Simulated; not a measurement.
# Th₂N₂O: geometry relaxation (part 1 of 2)

Th₂N₂O (5 atoms in the cell), computed with DFT PBE, scalar-relativistic, plane waves, PAW, no spin polarisation.

The structure derives from a Materials Project entry. Figures and captions count atoms from 1; the log counts them from 0 in places.

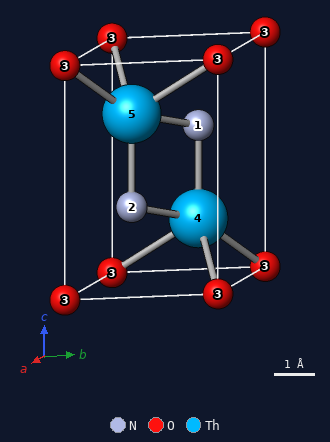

**Figure 1.** The input geometry (ball-and-stick view of the cell of the calculation, seen slightly off an axis; atoms are numbered from 1 in the order of the input).

### Input file
```yaml
crystal:
  lattice:
    - [3.9475737181, -1.0e-10, 0.0]
    - [-1.9737868589, 3.4186991232, 0.0]
    - [0.0, 0.0, 6.0055239558]
  atoms:
    - { symbol: "N", position: [0.3333333333, 0.6666666667, 0.6504568885] }
    - { symbol: "N", position: [0.6666666667, 0.3333333333, 0.3495431115] }
    - { symbol: O, position: [0.0, 0.0, 0.0] }
    - { symbol: Th, position: [0.3333333333, 0.6666666667, 0.2534382325] }
    - { symbol: Th, position: [0.6666666667, 0.3333333333, 0.7465617675] }
basis:
  ecutwfc: 420
  ecutrho_ratio: 4
kpoints:
  mp_grid: { grid: [6, 6, 4] }
hamiltonian:
  xc: pbe
scf:
  occupations: { method: gaussian, width: 0.05 }
output:
  forces: true
  stress: true
  eigenvalues: true
relax:
  f_tol: 0.01
  max_steps: 40
  cell: { stress_tol: 0.1, fix: [volume] }
```

Command:
```bash
dft run input.yaml --threads 8 --pin off --max-ram 12288MiB --backend cpu --events-out ev --progress --plain --runs-dir out
```

### Output
```
Engine: dft, aarch64-unknown-linux-gnu
Pseudopotentials: kind: paw
Pseudopotential: N, paw, valence charge 5, recommended cutoff 420 eV (normal), N.paw
Pseudopotential: O, paw, valence charge 6, recommended cutoff 420 eV (normal), O.paw
Pseudopotential: Th, paw, valence charge 12, recommended cutoff 420 eV (normal), Th.paw
Functional definition: PBE
  parameter kappa = 0.804
  parameter beta = 0.06672455060314922
  exchange = pbe_x(kappa = kappa, mu = beta*pi^2/3)
  correlation = pbe_c(beta = beta)
Crystal: 5 atoms, lattice volume = 81.048 Å³
Basis set: ecut = 420 eV, 1569 PW (Γ), exchange–correlation on 54×54×90 points (8 copies of the dense FFT grid, shifted against one another)
Bands: 25, of which v1, the nominal top of the filled ones, is band 20 counted from 1 (19 counted from 0)
Symmetry: 12 space group operations
Space group: P-3m1 (ITA 164), of the structure as read, at distance tolerance 4.3e-5 Å
k-points: 24 of 144
Non-local potential: N, projectors of the file, l = 0: 2, l = 1: 2, l = 2: 1
Non-local potential: O, projectors of the file, l = 0: 2, l = 1: 2, l = 2: 1
Non-local potential: Th, projectors of the file, l = 0: 3, l = 1: 2, l = 2: 2, l = 3: 3
PAW form: soft (Blöchl's): semilocal exchange-correlation on the pseudo side does not see the compensation charge
PAW one-centre angular grid: N, 110 points (default); XC on 64 Gauss nodes
PAW one-centre angular grid: O, 110 points (default); XC on 64 Gauss nodes
PAW one-centre angular grid: Th, 590 points (default); XC on 64 Gauss nodes
Initial density: superposition of atomic densities (neutral atoms: chi_scale 0, normalization atom), corrected by the library's trained network
Initial wavefunctions: pseudopotential atomic-orbital guess
Functional: x = pbe(κ = 0.804, μ = 0.2195149727645171), c = pbe(β = 0.06672455060314922)
SCF iter   1: F=—  HF=-27811.576590 eV  |F-HF|=—  |Δ(HF+E_count)|=         —  Δρ=3.81e-3  dr2=1.23e-2  ethr=1.77e-3  ⟨swp⟩=5.3  Hψ=2829  notcnv=0
preconditioner: auto → Resta (q_TF=auto, 2.425 Å⁻¹)  ε∞=5.2  [insulator: Δε(μ)=1.981 eV  Ē_g=12.018 eV  σ=0.050 eV  W_gap=1.00  n_scr=22 (ndim 8)  ℏωp=24.7 eV  f_vac=0.001  D(μ)=0.00/eV (n_scr^D=0)  ε∞_Penn≈5.2]
SCF iter   2: F=—  HF=-27811.578284 eV  |F-HF|=—  |Δ(HF+E_count)|=   1.69e-3  Δρ=2.21e-3  dr2=2.22e-3  ethr=3.07e-5  ⟨swp⟩=2.1  Hψ=1143  notcnv=0  defer=13
SCF iter   3: F=—  HF=-27811.579190 eV  |F-HF|=—  |Δ(HF+E_count)|=   9.06e-4  Δρ=1.07e-3  dr2=8.54e-4  ethr=5.54e-6  ⟨swp⟩=2.0  Hψ=992  notcnv=0  defer=13
SCF iter   4: F=—  HF=-27811.579550 eV  |F-HF|=—  |Δ(HF+E_count)|=   3.60e-4  Δρ=2.10e-4  dr2=3.92e-5  ethr=2.14e-6  ⟨swp⟩=2.7  Hψ=971  notcnv=0  defer=13
SCF iter   5: F=—  HF=-27811.579547 eV  |F-HF|=—  |Δ(HF+E_count)|=   3.51e-6  Δρ=1.49e-4  dr2=2.03e-5  ethr=9.80e-8  ⟨swp⟩=2.3  Hψ=927  notcnv=0  defer=13
SCF iter   6: F=—  HF=-27811.579544 eV  |F-HF|=—  |Δ(HF+E_count)|=   2.81e-6  Δρ=3.85e-5  dr2=1.09e-6  ethr=5.07e-8  ⟨swp⟩=2.0  Hψ=840  notcnv=0  defer=13
SCF iter   7: F=-27811.579545 eV  HF=-27811.579545 eV  |F-HF|=5.95e-8  |Δ(HF+E_count)|=   9.09e-7  Δρ=7.67e-6  dr2=4.69e-8  ethr=2.50e-10  ⟨swp⟩=10.1  Hψ=3273  notcnv=0
SCF 1 converged in 7 iterations: F = -27811.579545 eV  dr2 = 4.69e-8
  greatest PAW one-centre occupation: 0.979 electrons in one spin orbital (limit 2), on the Th atom at site 4 (counted from 0), in its partial waves of l = 0
relax step   1: F+E_penalty+E_count = -27811.57954479 eV  Δ(F+E_penalty+E_count) = +0.000e0 eV  max|allowed force component| = 2.837e-2 eV/Å  Δτ_max = 0.0000 Å  P = -0.049 GPa  Ω = 81.048 Å³  fix = [volume]  reactions: volume -0.049 GPa  (7 SCF iters, dr2 threshold 1.00e-7 eV, accepted)
Basis set: ecut = 420 eV, 1567 PW (Γ), exchange–correlation on 54×54×90 points (8 copies of the dense FFT grid, shifted against one another)
Initial density: handed on by an earlier stage of this run
Initial wavefunctions: those handed on with the density
iter 1 solved again at ethr=7.04e-7 eV; its pass at ethr=3.10e-3 eV (dr2=2.81e-4 eV) is discarded
SCF iter   1: F=—  HF=-27811.577816 eV  |F-HF|=—  |Δ(HF+E_count)|=         —  Δρ=7.36e-4  dr2=2.52e-4  ethr=7.04e-7  ⟨swp⟩=2.7  Hψ=4349  notcnv=0
preconditioner: auto → Resta (q_TF=auto, 2.425 Å⁻¹)  ε∞=5.2  [insulator: Δε(μ)=1.984 eV  Ē_g=12.011 eV  σ=0.050 eV  W_gap=1.00  n_scr=22 (ndim 8)  ℏωp=24.7 eV  f_vac=0.000  D(μ)=0.00/eV (n_scr^D=0)  ε∞_Penn≈5.2]
SCF iter   2: F=—  HF=-27811.577808 eV  |F-HF|=—  |Δ(HF+E_count)|=   8.50e-6  Δρ=4.00e-4  dr2=7.62e-5  ethr=6.30e-7  ⟨swp⟩=2.0  Hψ=745  notcnv=0
SCF iter   3: F=—  HF=-27811.577790 eV  |F-HF|=—  |Δ(HF+E_count)|=   1.77e-5  Δρ=1.94e-4  dr2=2.78e-5  ethr=1.90e-7  ⟨swp⟩=2.0  Hψ=864  notcnv=0
SCF iter   4: F=—  HF=-27811.577789 eV  |F-HF|=—  |Δ(HF+E_count)|=   1.20e-6  Δρ=4.00e-5  dr2=1.34e-6  ethr=6.95e-8  ⟨swp⟩=2.0  Hψ=816  notcnv=0
SCF iter   5: F=—  HF=-27811.577789 eV  |F-HF|=—  |Δ(HF+E_count)|=   2.78e-7  Δρ=3.38e-5  dr2=8.54e-7  ethr=3.36e-9  ⟨swp⟩=2.0  Hψ=1026  notcnv=0
SCF iter   6: F=-27811.577789 eV  HF=-27811.577789 eV  |F-HF|=1.88e-8  |Δ(HF+E_count)|=   1.14e-7  Δρ=6.19e-6  dr2=2.60e-8  ethr=3.12e-10  ⟨swp⟩=4.9  Hψ=2896  notcnv=0
SCF 2 converged in 6 iterations: F = -27811.577789 eV  dr2 = 2.60e-8
relax step   2: F+E_penalty+E_count = -27811.57778901 eV  Δ(F+E_penalty+E_count) = +1.756e-3 eV  max|allowed force component| = 1.853e-1 eV/Å  Δτ_max = 0.0127 Å  P = +0.007 GPa  Ω = 81.048 Å³  energy of the carried Pulay correction = -1.012e-16 eV  fix = [volume]  (6 SCF iters, dr2 threshold 1.25e-7 eV, rejected (line search))
iter 1 solved again at ethr=1.06e-6 eV; its pass at ethr=3.10e-3 eV (dr2=4.26e-4 eV) is discarded
SCF iter   1: F=—  HF=-27811.579854 eV  |F-HF|=—  |Δ(HF+E_count)|=         —  Δρ=7.34e-4  dr2=3.99e-4  ethr=1.06e-6  ⟨swp⟩=2.9  Hψ=4224  notcnv=0
preconditioner: auto → Resta (q_TF=auto, 2.425 Å⁻¹)  ε∞=5.3  [insulator: Δε(μ)=1.981 eV  Ē_g=12.004 eV  σ=0.050 eV  W_gap=1.00  n_scr=22 (ndim 8)  ℏωp=24.7 eV  f_vac=0.000  D(μ)=0.00/eV (n_scr^D=0)  ε∞_Penn≈5.3]
SCF iter   2: F=—  HF=-27811.579800 eV  |F-HF|=—  |Δ(HF+E_count)|=   5.44e-5  Δρ=3.41e-4  dr2=4.95e-5  ethr=9.97e-7  ⟨swp⟩=2.0  Hψ=864  notcnv=0
SCF iter   3: F=—  HF=-27811.579778 eV  |F-HF|=—  |Δ(HF+E_count)|=   2.17e-5  Δρ=1.73e-4  dr2=1.43e-5  ethr=1.24e-7  ⟨swp⟩=2.0  Hψ=805  notcnv=0
SCF iter   4: F=—  HF=-27811.579781 eV  |F-HF|=—  |Δ(HF+E_count)|=   2.71e-6  Δρ=4.19e-5  dr2=1.69e-6  ethr=3.57e-8  ⟨swp⟩=2.7  Hψ=1013  notcnv=0
SCF iter   5: F=—  HF=-27811.579781 eV  |F-HF|=—  |Δ(HF+E_count)|=   4.77e-7  Δρ=2.81e-5  dr2=6.18e-7  ethr=4.22e-9  ⟨swp⟩=2.0  Hψ=980  notcnv=0
SCF iter   6: F=—  HF=-27811.579781 eV  |F-HF|=—  |Δ(HF+E_count)|=   4.13e-8  Δρ=4.97e-6  dr2=2.22e-8  ethr=1.55e-9  ⟨swp⟩=2.0  Hψ=833  notcnv=0
SCF iter   7: F=—  HF=-27811.579781 eV  |F-HF|=—  |Δ(HF+E_count)|=   1.35e-8  Δρ=9.77e-7  dr2=1.02e-9  ethr=5.55e-11  ⟨swp⟩=2.9  Hψ=1041  notcnv=0
SCF iter   8: F=-27811.579781 eV  HF=-27811.579781 eV  |F-HF|=3.27e-11  |Δ(HF+E_count)|=  7.82e-10  Δρ=2.55e-7  dr2=6.80e-11  ethr=1.00e-12  ⟨swp⟩=6.5  Hψ=2631  notcnv=0
SCF 3 converged in 8 iterations: F = -27811.579781 eV  dr2 = 6.80e-11
relax step   3: F+E_penalty+E_count = -27811.57978059 eV  Δ(F+E_penalty+E_count) = -2.358e-4 eV  max|allowed force component| = 1.615e-2 eV/Å  Δτ_max = 0.0041 Å  P = -0.167 GPa  Ω = 81.048 Å³  energy of the carried Pulay correction = -1.349e-16 eV  fix = [volume]  reactions: volume -0.167 GPa  (8 SCF iters, accepted)
iter 1 solved again at ethr=6.64e-8 eV; its pass at ethr=3.10e-3 eV (dr2=2.66e-5 eV) is discarded
SCF iter   1: F=—  HF=-27811.579816 eV  |F-HF|=—  |Δ(HF+E_count)|=         —  Δρ=1.33e-4  dr2=2.61e-5  ethr=6.64e-8  ⟨swp⟩=2.0  Hψ=3625  notcnv=0
preconditioner: auto → Resta (q_TF=auto, 2.425 Å⁻¹)  ε∞=5.2  [insulator: Δε(μ)=1.984 eV  Ē_g=12.008 eV  σ=0.050 eV  W_gap=1.00  n_scr=22 (ndim 8)  ℏωp=24.7 eV  f_vac=0.000  D(μ)=0.00/eV (n_scr^D=0)  ε∞_Penn≈5.2]
SCF iter   2: F=—  HF=-27811.579793 eV  |F-HF|=—  |Δ(HF+E_count)|=   2.31e-5  Δρ=5.44e-5  dr2=3.06e-6  ethr=6.53e-8  ⟨swp⟩=2.0  Hψ=835  notcnv=0
SCF iter   3: F=—  HF=-27811.579791 eV  |F-HF|=—  |Δ(HF+E_count)|=   1.84e-6  Δρ=2.41e-5  dr2=7.40e-7  ethr=7.66e-9  ⟨swp⟩=2.0  Hψ=827  notcnv=0
SCF iter   4: F=—  HF=-27811.579791 eV  |F-HF|=—  |Δ(HF+E_count)|=   1.24e-7  Δρ=6.54e-6  dr2=2.81e-8  ethr=1.85e-9  ⟨swp⟩=2.0  Hψ=911  notcnv=0
SCF iter   5: F=-27811.579791 eV  HF=-27811.579791 eV  |F-HF|=1.56e-9  |Δ(HF+E_count)|=   1.24e-9  Δρ=3.62e-6  dr2=7.80e-9  ethr=4.07e-11  ⟨swp⟩=4.9  Hψ=2232  notcnv=0
SCF 4 converged in 5 iterations: F = -27811.579791 eV  dr2 = 7.80e-9
relax step   4: F+E_penalty+E_count = -27811.57979114 eV  Δ(F+E_penalty+E_count) = -1.055e-5 eV  max|allowed force component| = 4.151e-3 eV/Å  Δτ_max = 0.0008 Å  P = -0.126 GPa  Ω = 81.048 Å³  energy of the carried Pulay correction = -1.012e-16 eV  fix = [volume]  reactions: volume -0.126 GPa  (5 SCF iters, dr2 threshold 1.63e-8 eV, accepted)
Initial wavefunctions: pseudopotential atomic-orbital guess (no wavefunctions were taken with the density)
iter 1 solved again at ethr=4.14e-9 eV; its pass at ethr=3.10e-3 eV (dr2=1.66e-6 eV) is discarded
SCF iter   1: F=—  HF=-27811.579810 eV  |F-HF|=—  |Δ(HF+E_count)|=         —  Δρ=1.33e-5  dr2=2.13e-8  ethr=4.14e-9  ⟨swp⟩=5.2  Hψ=5293  notcnv=0
SCF iter   2: F=—  HF=-27811.579789 eV  |F-HF|=—  |Δ(HF+E_count)|=   2.09e-5  Δρ=7.08e-6  dr2=6.35e-9  ethr=5.31e-11  ⟨swp⟩=2.0  Hψ=1081  notcnv=0
SCF iter   3: F=—  HF=-27811.579789 eV  |F-HF|=—  |Δ(HF+E_count)|=   2.43e-8  Δρ=2.73e-6  dr2=2.66e-9  ethr=1.59e-11  ⟨swp⟩=2.0  Hψ=1022  notcnv=0
SCF iter   4: F=-27811.579789 eV  HF=-27811.579789 eV  |F-HF|=5.46e-11  |Δ(HF+E_count)|=   2.43e-9  Δρ=3.61e-7  dr2=1.03e-10  ethr=1.00e-12  ⟨swp⟩=6.6  Hψ=3061  notcnv=0
SCF 5 converged in 4 iterations: F = -27811.579789 eV  dr2 = 1.03e-10
relax step   5: F+E_penalty+E_count = -27811.57978918 eV  Δ(F+E_penalty+E_count) = +1.960e-6 eV  max|allowed force component| = 4.059e-3 eV/Å  Δτ_max = 0.0000 Å  P = -0.126 GPa  Ω = 81.048 Å³  fix = [volume]  reactions: volume -0.126 GPa  stress off target by 3.55e-2 GPa on what of the cell is left free  SCF on the basis re-selected at this cell (its energy is not comparable with the rows above)  (4 SCF iters)
```

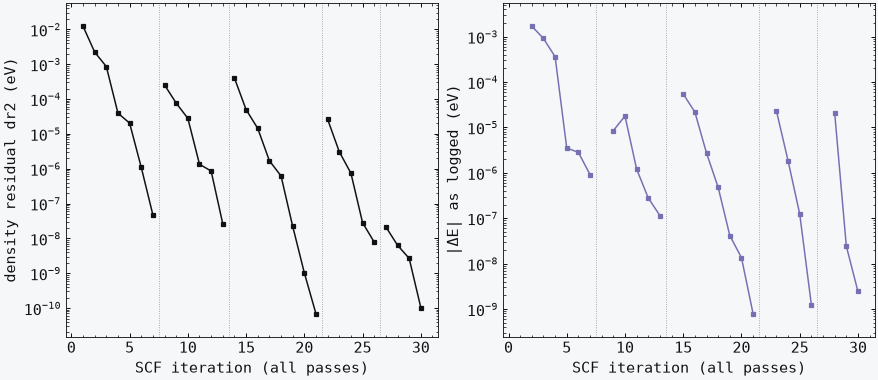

**Figure 2.** Convergence of the self-consistent field: density residual dr2 and size of the energy change against the SCF iteration. The dotted lines part the SCF passes of the relaxation: geometry steps, rejected trials and re-solves on a re-selected basis. The 5 passes take 4 to 8 iterations each, 30 in all.

The PBE fixed-volume relaxation behind this (5 atoms in its input) took 3.7 s (wall time) on 8 threads of Arm Neoverse V1, with a peak memory of 0.52 GiB. The host was shared, so the time is rough. The program was a development build.
